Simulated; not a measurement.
# ε₂ of CsI: PBE, r²SCAN and LDA compared

CsI, cubic, space group Pm3̄m (No. 221); a = 4.567 Å. The same cell was run with PBE, r²SCAN and LDA on 8 × 8 × 8 k-points with the bands interpolated in between, from independent transitions between the bands. The plot shows ε₂.

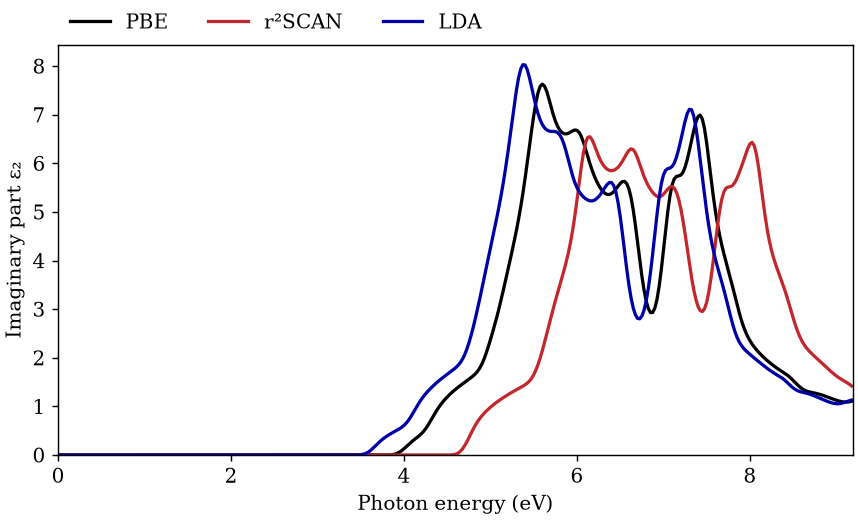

| functional | smallest vertical gap (eV) | ε∞ |
| --- | --- | --- |
| PBE | 3.97 | 3.73 |
| r²SCAN | 4.70 | 3.41 |
| LDA | 3.62 | 3.89 |

r²SCAN opens the widest vertical gap, 4.70 eV, 1.08 eV more than LDA, and has the lowest ε∞. Excitons are missing, so measured absorption is stronger near its onset. Local fields are left out. All of these functionals as a rule give too small a gap. Spin–orbit coupling, sizeable for I, isn't included.

Unless a measurement is named, the values are calculated.

What the underlying runs cost (SCF, optical response and bands, CsI, 2 atoms, k-mesh 5×5×5, dense mesh 8×8×8), all on 4 threads of Arm Neoverse V1, shared host:

| level | cutoff | wall time |
| --- | --- | --- |
| LDA | 420 eV | 12 s |
| r2SCAN | 500 eV | 22 s |
| PBE | 420 eV | 11 s |
